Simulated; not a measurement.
# Angle-resolved view of trilayer T-CdCl2, part 3 of 4

How far below the vacuum do the levels of trilayer T-CdCl2 lie, and where along the normal do they sit? Spin–orbit coupling is left out of the bands unless a step names it.

DFT, PBEsol, plane-wave PAW, default files, scalar-relativistic.

So far, gap on the k-mesh (eV): step 2 (relaxing the atoms) 3.55.

### 4. Field of 0.05 V/Å

A field of 0.05 V/Å is put across the sheets, as a gate would, with the atoms held; the dipole correction keeps the images out.

input.yaml

```yaml
crystal:
  lattice:
    - [3.8500000002, 0.0, 0.0]
    - [-1.9250000001, 3.3341978048, 0.0]
    - [0.0, 0.0, 29.55]
  atoms:
    - { symbol: Cl, position: [0.6666666667, 0.3333333333, 0.7360822048] }
    - { symbol: Cd, position: [0.0, 0.0, 0.6886179758] }
    - { symbol: Cl, position: [0.3333333333, 0.6666666667, 0.6414857309] }
    - { symbol: Cl, position: [0.0, 0.0, 0.5472040725] }
    - { symbol: Cd, position: [0.3333333333, 0.6666666667, 0.5] }
    - { symbol: Cl, position: [0.6666666667, 0.3333333333, 0.4527959275] }
    - { symbol: Cl, position: [0.3333333333, 0.6666666667, 0.3585142691] }
    - { symbol: Cd, position: [0.6666666667, 0.3333333333, 0.3113820242] }
    - { symbol: Cl, position: [0.0, 0.0, 0.2639177952] }
kpoints:
  mp_grid: { grid: [12, 12, 1] }
  band_path:
    path:
      - [0.3333333333333, 0.3333333333333, 0.0]
      - [0.0, 0.0, 0.0]
      - [0.5, 0.0, 0.0]
      - [0.3333333333333, 0.3333333333333, 0.0]
    npoints: 16
scf:
  occupations: { method: fermi_dirac, width: 0.02 }
  n_extra_bands: 13
hamiltonian:
  xc: pbesol
  pseudopotentials: { kind: paw }
output:
  forces: true
  write_potential: true
  volumetric_format: []
  fatbands: true
efield:
  axis: 3
  dipole_correction: true
  amplitude: 0.05
```

On the command line:

```
> dft run input.yaml --threads 4 --pin off --max-ram 11264MiB --backend cpu --events-out ev --progress --plain --runs-dir out
```

Numbers of over 12 decimals in the logs are rounded to 6 here.

The log of the run:

```text
[...]
Crystal: 9 atoms, lattice volume = 379.323 Å³
Basis set: ecut = 420 eV, 7407 PW (Γ), exchange–correlation on 54×54×400 points (8 copies of the dense FFT grid, shifted against one another)
Bands: 64, of which v1, the nominal top of the filled ones, is band 51 counted from 1 (50 counted from 0)
Symmetry: 6 space group operations
k-points: 19 of 144 (time reversal used)
[...]
SCF iter   1: F=—  HF=-30928.446983 eV  |F-HF|=—  |Δ(HF+E_count)|=         —  Δρ=2.45e-2  dr2=5.02e0  ethr=3.10e-3  p=0.055 e·Å  D=2.63e-2 V/Å  ΔV_dip=-0.78 eV  dr2_dipole=5.30e-4  V_vac-E_F(+/−)=6.11/5.58 eV  ⟨swp⟩=9.5  Hψ=5533  notcnv=0  defer=11
efield: sawtooth ramp at fractional position 0.9500 (placed from the atoms, in the widest stretch of the axis that holds none; the zero of the levels goes with the place), width 0.1000; the density the first Hamiltonian is built on has a dipole p = 0.055 e·Å; the dipole correction subtracts the counter field D = 2.63e-2 V/Å, which shifts the + side's vacuum level by -0.78 eV against the − side's; the planar-averaged density in the ramp window peaks in size at 2.8e-7 e/Å³
[...]
SCF iter   2: F=—  HF=-30926.900043 eV  |F-HF|=—  |Δ(HF+E_count)|=    1.55e0  Δρ=1.13e-2  dr2=4.81e-1  ethr=3.10e-3  p=0.046 e·Å  D=2.20e-2 V/Å  ΔV_dip=-0.65 eV  dr2_dipole=2.70e-5  V_vac-E_F(+/−)=6.28/5.63 eV  ⟨swp⟩=3.4  Hψ=2213  notcnv=0  defer=117
[...]
SCF iter   9: F=-30926.763859 eV  HF=-30926.763859 eV  |F-HF|=1.17e-9  |Δ(HF+E_count)|=   3.46e-8  Δρ=9.79e-7  dr2=3.32e-9  ethr=9.80e-11  p=0.041 e·Å  D=1.97e-2 V/Å  ΔV_dip=-0.58 eV  dr2_dipole=1.68e-13  V_vac-E_F(+/−)=6.36/5.64 eV  ⟨swp⟩=10.8  Hψ=7708  notcnv=0
the search or the solves at the SCF's close seem to have found levels that the self-consistency loop had missed (the run counts 1). By its estimate they hold under 1e-12 electrons; where the run keeps them, the occupations were computed again with them
SCF 1 converged in 9 iterations: F = -30926.763859 eV  dr2 = 3.32e-9
[...]
efield: sawtooth ramp at fractional position 0.9500 (kept from the solve that this one continues, or follows in the run), width 0.1000; the density the first Hamiltonian is built on has a dipole p = 0.041 e·Å; the dipole correction subtracts the counter field D = 1.97e-2 V/Å, which shifts the + side's vacuum level by -0.58 eV against the − side's; the planar-averaged density in the ramp window peaks in size at 2.7e-7 e/Å³
SCF converged after 9 iterations
Free energy (F): -30926.763859 eV
[...]
Internal energy: -30926.763859 eV  (E = F + TS)
E sigma→0 (E₀):  -30926.763859 eV
Fermi energy:    0.876990 eV
Dipole field:    D = 0.019699 V/Å  (p = 0.041294 e·Å, saw-weighted, corrected)
Work function:   not extracted (applied field tilts the vacuum); planar V_es + V_field profile in the machine report
Levels:          The Fermi level and band energies are counted from a zero that moves with the ramp; work functions are not
[...]
--- Forces (eV/Å), atoms counted from 1 ---
  atom   1  Cl     0.00000000    -0.00000000     0.04817321
  atom   2  Cd     0.00000000     0.00000000     0.06474988
  atom   3  Cl     0.00000000     0.00000000     0.00426567
  atom   4  Cl     0.00000000    -0.00000000    -0.03186654
  atom   5  Cd     0.00000000     0.00000000     0.02491936
  atom   6  Cl     0.00000000     0.00000000     0.00694814
  atom   7  Cl     0.00000000    -0.00000000    -0.02914830
  atom   8  Cd    -0.00000000    -0.00000000    -0.01508706
  atom   9  Cl     0.00000000     0.00000000    -0.07295456
  max |Σ_I F_I| component: 1.87e-7 eV/Å
--- Band table (eV; the first three rows and the last of 19) ---
  k-point 0: bands = [... 47 lower, -1.0952, -1.0952, -0.9806, -0.9806, 2.6002, 3.0240, 3.5129, 4.9381, ... 9 higher]
  k-point 1: bands = [... 47 lower, -1.1506, -1.1007, -1.0980, -0.9845, 2.8397, 3.2079, 3.6326, 5.1759, ... 9 higher]
  k-point 2: bands = [... 47 lower, -1.2230, -1.1104, -1.0511, -0.9887, 3.3750, 3.6176, 3.8804, 5.6753, ... 9 higher]
  k-point 18: bands = [... 47 lower, -1.3991, -1.2470, -1.2282, -1.1588, 4.3389, 4.4210, 4.5107, 7.2357, ... 9 higher]
```

It took 45 s on 4 threads of Arm Neoverse V2, shared host; peak memory 1.1 GiB.

This step gave:

| Quantity | Value |
| --- | --- |
| free energy | -30926.7639 eV |
| Fermi energy | 0.8770 eV |
| symmetry operations | 6 |
| gap on the k-mesh | 3.527 eV |
| gap on the path | 3.523 eV |
| least direct gap on the path | 3.581 eV |
| valence top on path | 0.0035 eV |
| dipole of the cell along the normal | 0.041 e*A |

The electronic bands at the labelled points (eV, zero at the valence-band maximum; v1 is the highest filled band, c1 the lowest empty one):

```
point     v4     v3     v2     v1    c1    c2
    K  -0.47  -0.32  -0.30  -0.23  5.27  5.35
    Γ  -0.17  -0.17  -0.05  -0.05  3.53  3.95
    M  -0.28  -0.19  -0.04   0.00  4.47  4.72
    K  -0.47  -0.32  -0.30  -0.23  5.27  5.35
```

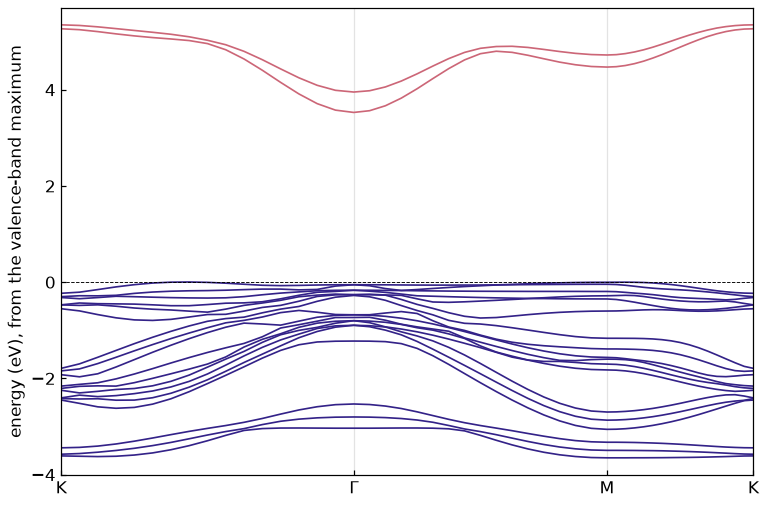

Electronic bands along the path; lines of filled and empty bands in two colours.

The two runs compared:

```
              quantity  this run  base run  difference
gap on the k-mesh (eV)    3.5268    3.5531     -0.0263
```

On this path the gap is indirect, 3.52 eV, with the valence top between K and Γ and the conduction bottom at Γ. The least direct gap is 3.58 eV.

### 5. Field of 0.1 V/Å

A field of 0.1 V/Å is put across the sheets, as a gate would, with the atoms held; the dipole correction keeps the images out.

Changes to input.yaml since step 4:

```diff
@@ -38,2 +38,2 @@
   dipole_correction: true
-  amplitude: 0.05
+  amplitude: 0.1
```

The log of the run:

```text
[...]
Crystal: 9 atoms, lattice volume = 379.323 Å³
Basis set: ecut = 420 eV, 7407 PW (Γ), exchange–correlation on 54×54×400 points (8 copies of the dense FFT grid, shifted against one another)
Bands: 64, of which v1, the nominal top of the filled ones, is band 51 counted from 1 (50 counted from 0)
Symmetry: 6 space group operations
k-points: 19 of 144 (time reversal used)
[...]
SCF iter   1: F=—  HF=-30928.451168 eV  |F-HF|=—  |Δ(HF+E_count)|=         —  Δρ=2.45e-2  dr2=5.02e0  ethr=3.10e-3  p=0.110 e·Å  D=5.27e-2 V/Å  ΔV_dip=-1.56 eV  dr2_dipole=2.11e-3  V_vac-E_F(+/−)=6.35/5.31 eV  ⟨swp⟩=9.4  Hψ=5518  notcnv=0  defer=11
[...]
SCF iter   9: F=-30926.766956 eV  HF=-30926.766956 eV  |F-HF|=8.55e-10  |Δ(HF+E_count)|=   3.19e-8  Δρ=1.09e-6  dr2=4.26e-9  ethr=9.80e-11  p=0.083 e·Å  D=3.94e-2 V/Å  ΔV_dip=-1.16 eV  dr2_dipole=5.71e-13  V_vac-E_F(+/−)=6.70/5.26 eV  ⟨swp⟩=10.7  Hψ=7723  notcnv=0
SCF 1 converged in 9 iterations: F = -30926.766956 eV  dr2 = 4.26e-9
[...]
SCF converged after 9 iterations
Free energy (F): -30926.766956 eV
[...]
Internal energy: -30926.766956 eV  (E = F + TS)
E sigma→0 (E₀):  -30926.766956 eV
Fermi energy:    0.884606 eV
Dipole field:    D = 0.039400 V/Å  (p = 0.082593 e·Å, saw-weighted, corrected)
Work function:   not extracted (applied field tilts the vacuum); planar V_es + V_field profile in the machine report
[...]
--- Forces (eV/Å), atoms counted from 1 ---
  atom   1  Cl     0.00000000    -0.00000000     0.03600805
  atom   2  Cd     0.00000000     0.00000000     0.08959368
  atom   3  Cl     0.00000000     0.00000000    -0.00838015
  atom   4  Cl     0.00000000    -0.00000000    -0.04412192
  atom   5  Cd     0.00000000     0.00000000     0.04983742
  atom   6  Cl     0.00000000     0.00000000    -0.00571369
  atom   7  Cl    -0.00000000    -0.00000000    -0.04138615
  atom   8  Cd     0.00000000     0.00000000     0.00973071
  atom   9  Cl     0.00000000     0.00000000    -0.08556925
  max |Σ_I F_I| component: 1.29e-6 eV/Å
--- Band table (eV; the first three rows and the last of 19) ---
  k-point 0: bands = [... 47 lower, -1.0992, -1.0992, -0.8991, -0.8991, 2.5718, 3.0305, 3.5333, 4.8630, ... 9 higher]
  k-point 1: bands = [... 47 lower, -1.1224, -1.1055, -1.0326, -0.9044, 2.8075, 3.2151, 3.6561, 5.1005, ... 9 higher]
  k-point 2: bands = [... 47 lower, -1.2910, -1.1167, -1.0252, -0.9123, 3.3297, 3.6241, 3.9178, 5.6060, ... 9 higher]
  k-point 18: bands = [... 47 lower, -1.3848, -1.2637, -1.1506, -1.0891, 4.2528, 4.4207, 4.5964, 7.1908, ... 9 higher]
```

The job ended after 43 s (4 threads; peak memory 1.1 GiB; 2.8 min of CPU time).

Numbers from this step:

```yaml
free_energy: -30926.7670 eV
fermi_energy: 0.8846 eV
gap_on_the_k_mesh: 3.457 eV
gap_on_the_path: 3.455 eV
least_direct_gap_on_the_path: 3.471 eV
valence_top_on_path: 0.0017 eV
dipole_of_the_cell_along_the_normal: 0.083 e*A
```

The electronic bands at the labelled points (eV, zero at the valence-band maximum; v1 is the highest filled band, c1 the lowest empty one):

```
point     v4     v3     v2     v1    c1    c2
    K  -0.50  -0.38  -0.27  -0.20  5.14  5.31
    Γ  -0.21  -0.21  -0.01  -0.01  3.46  3.92
    M  -0.33  -0.24  -0.02  -0.01  4.39  4.68
    K  -0.50  -0.38  -0.27  -0.20  5.14  5.31
```

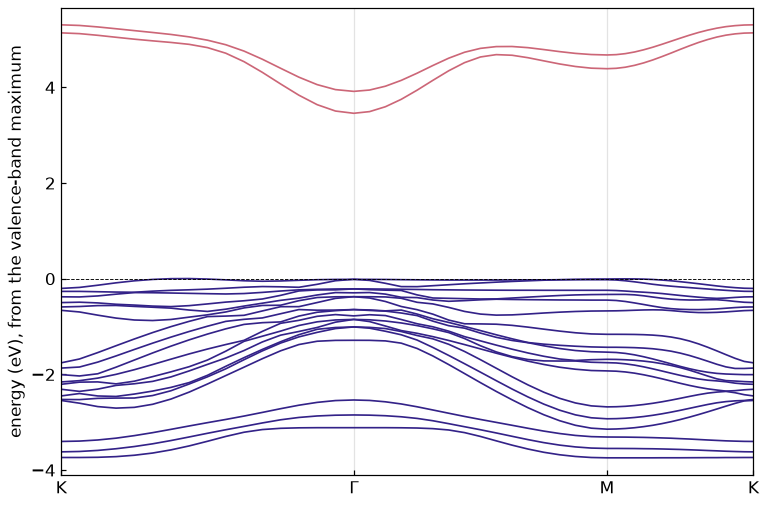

Electronic bands along the path; lines of filled and empty bands in two colours.

Side by side:

```
              quantity  this run  base run  difference
gap on the k-mesh (eV)    3.4567    3.5531     -0.0965
```

The two runs differ clearly in the gap on the k-mesh: 3.46 eV against 3.55 eV.

### 6. Field of 0.2 V/Å

A field of 0.2 V/Å is put across the sheets, as a gate would, with the atoms held; the dipole correction keeps the images out.

Changes to input.yaml since step 5:

```diff
@@ -38,2 +38,2 @@
   dipole_correction: true
-  amplitude: 0.1
+  amplitude: 0.2
```

The log of the run:

```text
[...]
Crystal: 9 atoms, lattice volume = 379.323 Å³
Basis set: ecut = 420 eV, 7407 PW (Γ), exchange–correlation on 54×54×400 points (8 copies of the dense FFT grid, shifted against one another)
Bands: 64, of which v1, the nominal top of the filled ones, is band 51 counted from 1 (50 counted from 0)
Symmetry: 6 space group operations
k-points: 19 of 144 (time reversal used)
[...]
SCF iter   1: F=—  HF=-30928.467706 eV  |F-HF|=—  |Δ(HF+E_count)|=         —  Δρ=2.45e-2  dr2=5.02e0  ethr=3.10e-3  p=0.221 e·Å  D=1.05e-1 V/Å  ΔV_dip=-3.11 eV  dr2_dipole=8.47e-3  V_vac-E_F(+/−)=6.84/4.76 eV  ⟨swp⟩=9.3  Hψ=5509  notcnv=0  defer=15
[...]
SCF iter   9: F=-30926.779345 eV  HF=-30926.779345 eV  |F-HF|=1.19e-9  |Δ(HF+E_count)|=   4.10e-8  Δρ=1.11e-6  dr2=4.35e-9  ethr=9.80e-11  p=0.165 e·Å  D=7.88e-2 V/Å  ΔV_dip=-2.33 eV  dr2_dipole=1.04e-15  V_vac-E_F(+/−)=7.36/4.49 eV  ⟨swp⟩=11.1  Hψ=7873  notcnv=0
SCF 1 converged in 9 iterations: F = -30926.779345 eV  dr2 = 4.35e-9
[...]
WARN: The output density's exchange-correlation potential varies sharply where the density is thin. Do not read a vacuum level from v_tot or v_xc, or from such a field of the output density. On a cell that repeats whose density bears no net charge and no dipole along the vacuum's axis use v_es (v_loc + v_h of the components); under efield.dipole_correction with no amplitude use v_es + v_field, which holds any externa [...]
SCF converged after 9 iterations
Free energy (F): -30926.779345 eV
[...]
Internal energy: -30926.779345 eV  (E = F + TS)
E sigma→0 (E₀):  -30926.779345 eV
Fermi energy:    0.905453 eV
Dipole field:    D = 0.078809 V/Å  (p = 0.165204 e·Å, saw-weighted, corrected)
Work function:   not extracted (applied field tilts the vacuum); planar V_es + V_field profile in the machine report
[...]
--- Forces (eV/Å), atoms counted from 1 ---
  atom   1  Cl     0.00000000    -0.00000000     0.01214347
  atom   2  Cd     0.00000000     0.00000000     0.13926493
  atom   3  Cl    -0.00000000     0.00000000    -0.03405139
  atom   4  Cl     0.00000000    -0.00000000    -0.06821618
  atom   5  Cd     0.00000000     0.00000000     0.09965361
  atom   6  Cl     0.00000000     0.00000000    -0.03143350
  atom   7  Cl     0.00000000    -0.00000000    -0.06545667
  atom   8  Cd     0.00000000     0.00000000     0.05934367
  atom   9  Cl     0.00000000     0.00000000    -0.11125085
  max |Σ_I F_I| component: 2.90e-6 eV/Å
--- Band table (eV; the first three rows and the last of 19) ---
  k-point 0: bands = [... 47 lower, -1.0952, -1.0952, -0.7273, -0.7273, 2.4741, 3.0466, 3.6086, 4.6966, ... 9 higher]
  k-point 1: bands = [... 47 lower, -1.1026, -1.0436, -0.8706, -0.7339, 2.7006, 3.2310, 3.7414, 4.9323, ... 9 higher]
  k-point 2: bands = [... 47 lower, -1.2429, -1.1164, -0.9379, -0.7451, 3.1968, 3.6327, 4.0374, 5.4347, ... 9 higher]
  k-point 18: bands = [... 47 lower, -1.3756, -1.2713, -0.9908, -0.9277, 4.0803, 4.4199, 4.7672, 7.0802, ... 9 higher]
```

Run time: 42 s. Hardware: 4 threads; peak memory 1.1 GiB.

This step gave:

```
free energy                         : -30926.7793 eV
Fermi energy                        : 0.9055 eV
gap on the k-mesh                   : 3.201 eV
gap on the path                     : 3.201 eV
least direct gap on the path        : 3.201 eV
valence top on path                 : 0 eV
dipole of the cell along the normal : 0.165 e*A
```

The electronic bands at the labelled points (eV, zero at the valence-band maximum; v1 is the highest filled band, c1 the lowest empty one):

```
point     v4     v3     v2     v1    c1    c2
    K  -0.65  -0.54  -0.26  -0.20  4.81  5.15
    Γ  -0.37  -0.37   0.00   0.00  3.20  3.77
    M  -0.49  -0.41  -0.05  -0.02  4.11  4.51
    K  -0.65  -0.54  -0.26  -0.20  4.81  5.15
```

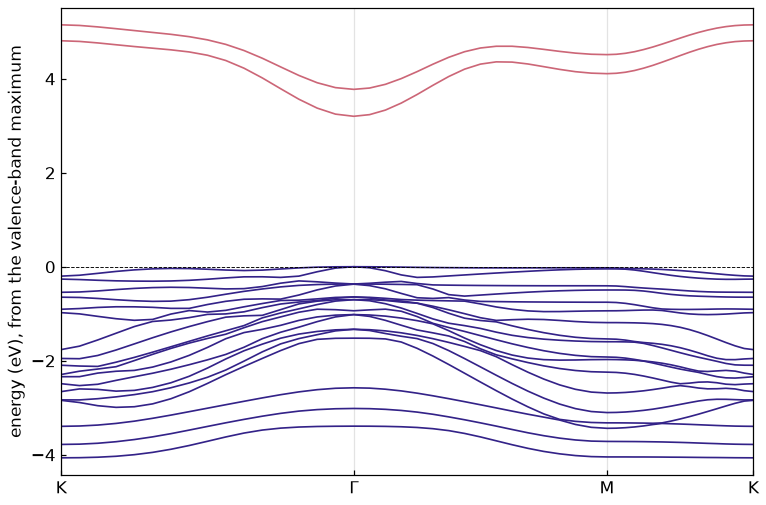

Electronic bands along the path; lines of filled and empty bands in two colours.

The two runs compared:

```
              quantity  this run  base run  difference
gap on the k-mesh (eV)    3.2014    3.5531      -0.352
```

The two runs differ clearly in the gap on the k-mesh: 3.20 eV against 3.55 eV.

### 7. Field of 0.3 V/Å

A field of 0.3 V/Å is put across the sheets, as a gate would, with the atoms held; the dipole correction keeps the images out.

Changes to input.yaml since step 6:

```diff
@@ -38,2 +38,2 @@
   dipole_correction: true
-  amplitude: 0.2
+  amplitude: 0.3
```

The log of the run:

```text
[...]
Crystal: 9 atoms, lattice volume = 379.323 Å³
Basis set: ecut = 420 eV, 7407 PW (Γ), exchange–correlation on 54×54×400 points (8 copies of the dense FFT grid, shifted against one another)
Bands: 64, of which v1, the nominal top of the filled ones, is band 51 counted from 1 (50 counted from 0)
Symmetry: 6 space group operations
k-points: 19 of 144 (time reversal used)
[...]
SCF iter   1: F=—  HF=-30928.495376 eV  |F-HF|=—  |Δ(HF+E_count)|=         —  Δρ=2.45e-2  dr2=5.02e0  ethr=3.10e-3  p=0.331 e·Å  D=1.58e-1 V/Å  ΔV_dip=-4.67 eV  dr2_dipole=1.91e-2  V_vac-E_F(+/−)=7.34/4.21 eV  ⟨swp⟩=9.3  Hψ=5473  notcnv=0  defer=17
[...]
SCF iter   9: F=-30926.799998 eV  HF=-30926.799998 eV  |F-HF|=1.40e-9  |Δ(HF+E_count)|=   4.72e-8  Δρ=1.15e-6  dr2=4.69e-9  ethr=9.80e-11  p=0.248 e·Å  D=1.18e-1 V/Å  ΔV_dip=-3.49 eV  dr2_dipole=2.79e-13  V_vac-E_F(+/−)=8.04/3.73 eV  ⟨swp⟩=11.2  Hψ=7961  notcnv=0
[...]
SCF 1 converged in 9 iterations: F = -30926.799998 eV  dr2 = 4.69e-9
[...]
SCF converged after 9 iterations
Free energy (F): -30926.799998 eV
[...]
Internal energy: -30926.799998 eV  (E = F + TS)
E sigma→0 (E₀):  -30926.799998 eV
Fermi energy:    0.923097 eV
Dipole field:    D = 0.118237 V/Å  (p = 0.247857 e·Å, saw-weighted, corrected)
Work function:   not extracted (applied field tilts the vacuum); planar V_es + V_field profile in the machine report
[...]
--- Forces (eV/Å), atoms counted from 1 ---
  atom   1  Cl     0.00000000    -0.00000000    -0.01110517
  atom   2  Cd     0.00000000     0.00000000     0.18892537
  atom   3  Cl     0.00000000     0.00000000    -0.06023606
  atom   4  Cl     0.00000000    -0.00000000    -0.09173974
  atom   5  Cd     0.00000000     0.00000000     0.14941685
  atom   6  Cl     0.00000000     0.00000000    -0.05767079
  atom   7  Cl    -0.00000000    -0.00000000    -0.08896912
  atom   8  Cd     0.00000000     0.00000000     0.10890370
  atom   9  Cl     0.00000000     0.00000000    -0.13752984
  max |Σ_I F_I| component: 4.81e-6 eV/Å
--- Band table (eV; the first three rows and the last of 19) ---
  k-point 0: bands = [... 47 lower, -1.0782, -0.9837, -0.5519, -0.5519, 2.3433, 3.0579, 3.7173, 4.5246, ... 9 higher]
  k-point 1: bands = [... 47 lower, -1.0897, -0.9335, -0.6991, -0.5594, 2.5620, 3.2406, 3.8605, 4.7559, ... 9 higher]
  k-point 2: bands = [... 47 lower, -1.1095, -1.0744, -0.8215, -0.5727, 3.0404, 3.6347, 4.1838, 5.2358, ... 9 higher]
  k-point 18: bands = [... 47 lower, -1.3763, -1.2647, -0.8295, -0.7554, 3.9075, 4.4184, 4.9373, 6.9480, ... 9 higher]
```

Run time: 43 s. Hardware: 4 threads; peak memory 1.1 GiB.

Numbers from this step:

- free energy: -30926.8000 eV
- Fermi energy: 0.9231 eV
- gap on the k-mesh: 2.895 eV
- gap on the path: 2.895 eV
- least direct gap on the path: 2.895 eV
- dipole of the cell along the normal: 0.248 e*A

The electronic bands at the labelled points (eV, zero at the valence-band maximum; v1 is the highest filled band, c1 the lowest empty one):

```
point     v4     v3     v2     v1    c1    c2
    K  -0.82  -0.71  -0.28  -0.20  4.46  4.97
    Γ  -0.53  -0.43   0.00   0.00  2.90  3.61
    M  -0.67  -0.58  -0.08  -0.03  3.78  4.33
    K  -0.82  -0.71  -0.28  -0.20  4.46  4.97
```

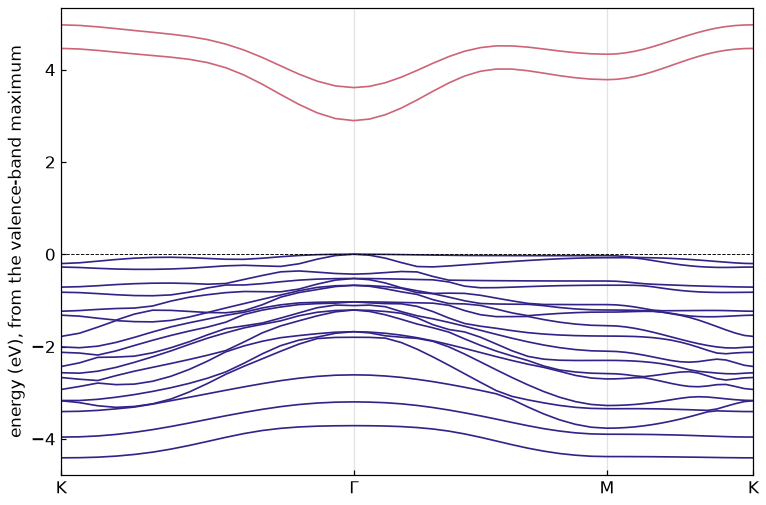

Electronic bands along the path; lines of filled and empty bands in two colours.

Side by side:

```
              quantity  this run  base run  difference
gap on the k-mesh (eV)    2.8952    3.5531      -0.658
```

The two runs differ clearly in the gap on the k-mesh: 2.90 eV against 3.55 eV.

[end of part 3 of 4]

[Logs are printed without paths, hosts, clocks, repeated set-up lines and the standing remarks that a program may print on its own settings, such as how far it seeks lower states.]

[Hosts, paths, dates, database ids (printed as entryN), source tags and the programs' standing remarks are cut or masked in the printed files.]

[Maps of the electrostatic potential energy from the program leave out the sawtooth potential of an applied field or a dipole correction, so their vacuum need not be flat; work functions include it.]
